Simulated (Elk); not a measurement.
## Single-point calculation, with input and output: Ca

The run: single-point calculation of Ca (Fm-3m, 1 atom in the cell). Method and program: DFT, LDA (Perdew-Wang), all-electron APW+lo, Dirac cores, scalar-relativistic bands; ground state, no spin polarisation (Elk 11.2.3 (patched build)).

The structure derives from an entry of the Crystallography Open Database.

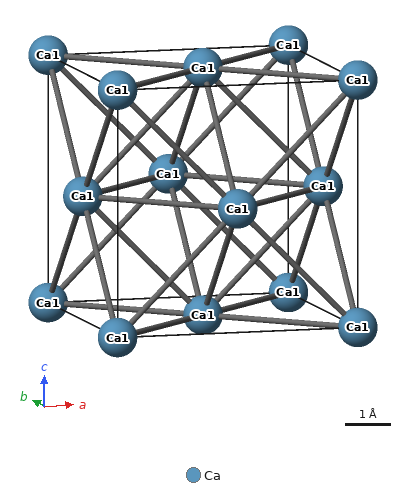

Figure 1. The structure as given in the input (ball-and-stick view of the cell 4 times as large as that of the calculation, set on its symmetry axes, seen slightly off an axis; atoms are numbered from 1 in the order of the input). Near neighbours in the crystal (not all of them lie inside the picture): Ca has 12 Ca at 3.95 Å.

**Results in brief**

| quantity | value |
| --- | --- |
| outcome | converged |
| space group (tolerance 0.01 Å) | Fm-3m (225) |
| total energy | −678.773799 hartree |
| Fermi energy | 0.098585 hartree |
| hardware | 1 thread of Intel Xeon (Granite Rapids), 64 GiB of memory available, shared host |
| wall time | 2.9 s |
| peak memory | 0.06 GiB |

**Input (elk.in)**
```
tasks
  0

xctype
  3

rgkmax
  7.5

gmaxvr
  14.0

lmaxapw
  9

lmaxo
  7

lmaxi
  2

nrmtscf
  1.5

lradstp
  4

nempty
  5

epspot
  1e-06

epsengy
  0.0001

maxscl
  150

swidth
  0.001

sppath
  './'

avec
  0.00000000000 5.28027273743 5.28027273743
  5.28027273743 0.00000000000 5.28027273743
  5.28027273743 5.28027273743 0.00000000000

atoms
  1
  'Ca.in'
  1
  0.000000000000 0.000000000000 0.000000000000   0.000 0.000 0.000

ngridk
  8 8 8
```

Launched with:
```bash
OMP_NUM_THREADS=1 elk
```

**Standard output**
```
┌─────────────────────────────────┐
│ Elk code version 11.2.3 started │
└─────────────────────────────────┘

┌──────────────────┐
│ Current task : 0 │
└──────────────────┘

┌──────────────────┐
│ Elk code stopped │
└──────────────────┘
```

**INFO.OUT (set-up, first and last loops)**
```
┌─────────────────────────┐
│ Elk code version 11.2.3 │
└─────────────────────────┘

All units are atomic (Hartree, Bohr, etc.)

┌─────────────────────────────────────────────────┐
│ Ground-state run starting from atomic densities │
└─────────────────────────────────────────────────┘

Lattice vectors :
   0.000000000       5.280272737       5.280272737
   5.280272737       0.000000000       5.280272737
   5.280272737       5.280272737       0.000000000

Reciprocal lattice vectors :
 -0.5949678757      0.5949678757      0.5949678757
  0.5949678757     -0.5949678757      0.5949678757
  0.5949678757      0.5949678757     -0.5949678757

Unit cell volume      :    294.4415273
Brillouin zone volume :   0.8424430336

Muffin-tin inner radius fraction :   0.1000000000E-01

Nuclei treated as point charges

Species : 1 (Ca)
 parameters loaded from : Ca.in
 name : calcium
 nuclear charge    :   -20.00000000
 electronic charge :    20.00000000
 atomic mass :    73057.72475
 muffin-tin radius :    2.400000000
 number of radial points in muffin-tin :    749
 inner part over the whole radius :   0.9308638055E-02
 number on inner part of muffin-tin    :    529
 approximate nuclear radius :   0.6614485811E-04
 number of mesh points to nuclear radius :    255
 atomic positions (lattice), magnetic fields (Cartesian) :
  1 :   0.00000000  0.00000000  0.00000000    0.00000000  0.00000000  0.00000000

Total number of atoms per unit cell :    1
Total muffin-tin volume :    57.90583579
 ratio of muffin-tin to unit cell volume :   0.1966632775

Spin treatment :
 spin-unpolarised

Number of Bravais lattice symmetries :   48
Number of crystal symmetries         :   48
Crystal has inversion symmetry
Real symmetric eigensolver will be used

k-point grid :      8     8     8
k-point offset :    0.000000000       0.000000000       0.000000000
k-point set is reduced with full crystal symmetry group
Total number of k-points :       29

Muffin-tin radius times maximum |G+k| :    7.500000000
 using average radius
Maximum |G+k| for APW functions       :    3.125000000
Maximum (1/2)|G+k|²                   :    4.882812500
Maximum |G| for potential and density :    14.00000000
Constant for pseudocharge density :    8
 order of it for each species :   15
 order of it for pair densities of each species (exact exchange by exxq0 0: 16) :   11
Radial integration step length :    4

G-vector grid sizes :     35    35    35
Number of G-vectors :    13635

Maximum angular momentum used for
 APW functions            :    9
 outer part of muffin-tin :    7
 inner part of muffin-tin :    2

Total nuclear charge    :   -20.00000000
Total core charge       :    10.00000000
Total valence charge    :    10.00000000
Total excess charge     :    0.000000000
Total electronic charge :    20.00000000

Effective Wigner radius, rₛ :    1.520408022

Number of empty states         :      5
Total number of valence states :     11
Total number of core states    :     10

Third-order local-orbitals added for an l without core states : T
Total number of local-orbitals :     18

Exchange-correlation functional :      3     0     0
 Perdew-Wang/Ceperley-Alder, Phys. Rev. B 45, 13244 (1992)
 gradient requirement :    0
 local density approximation (LDA)

Smearing type :    3
 Fermi-Dirac
Smearing width :   0.1000000000E-02
Effective electronic temperature (K) :    315.7750248

Mixing type :    3
 Broyden mixing, J. Phys. A: Math. Gen. 17, L317 (1984)

Kohn-Sham potential initialised from atomic data

┌──────────────────────────────┐
│ Self-consistent loop started │
└──────────────────────────────┘

┌─────────────────┐
│ Loop number : 1 │
└─────────────────┘

Energies :
 Fermi                       :     0.62233751493087E-01
 sum of occupied eigenvalues :     -398.63156856193
 electron kinetic            :      683.52410945501
 core electron kinetic       :      638.36325061588
 Coulomb                     :     -1327.9102969943
 Coulomb potential           :     -1035.6937184276
 nuclear-nuclear             :     -86.830023789342
 electron-nuclear            :     -1447.9879799263
 Hartree                     :      206.90770672132
 Madelung                    :     -810.06343778050
 xc potential                :     -46.461959589313
 exchange                    :     -32.863371139678
 correlation                 :     -1.5942226375886
 electron entropic           :    -0.13151158348286E-03
 total energy                :     -678.84391282815

Charges :
 core                        :    10.00000000
 valence                     :    10.00000000
 interstitial                :    1.899080100
 muffin-tins (core leakage)
  species : 1 (Ca)
   atom 1                    :    18.10091990     ( -0.7289531077E-06)
 total in muffin-tins        :    18.10091990
 total calculated charge     :    19.99999645
 total charge                :    20.00000000
 error                       :   0.3552308279E-05

[... loops left out ...]

┌──────────────────┐
│ Loop number : 13 │
└──────────────────┘

Energies :
 Fermi                       :     0.98584537003523E-01
 sum of occupied eigenvalues :     -397.81796461444
 electron kinetic            :      683.51882861495
 core electron kinetic       :      638.42837070380
 Coulomb                     :     -1327.8443066679
 Coulomb potential           :     -1035.7701961998
 nuclear-nuclear             :     -86.830023789342
 electron-nuclear            :     -1447.7793439973
 Hartree                     :      206.76506111876
 Madelung                    :     -809.95920856800
 xc potential                :     -45.566597029567
 exchange                    :     -32.854357130831
 correlation                 :     -1.5938305678346
 electron entropic           :    -0.13325043701197E-03
 total energy                :     -678.77379900206

Charges :
 core                        :    10.00000000
 valence                     :    10.00000000
 interstitial                :    1.907890184
 muffin-tins (core leakage)
  species : 1 (Ca)
   atom 1                    :    18.09210982     ( -0.7290101287E-06)
 total in muffin-tins        :    18.09210982
 total calculated charge     :    19.99999695
 total charge                :    20.00000000
 error                       :   0.3047041996E-05

┌──────────────────────────────┐
│ Self-consistent loop stopped │
└──────────────────────────────┘

Wrote STATE.OUT
```

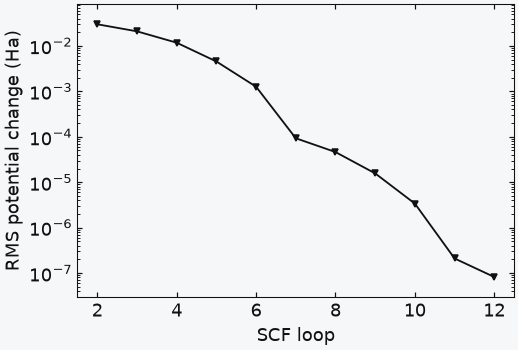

Figure 2. Convergence of the self-consistent field: RMS potential change against the SCF loop. The residual falls at every step.
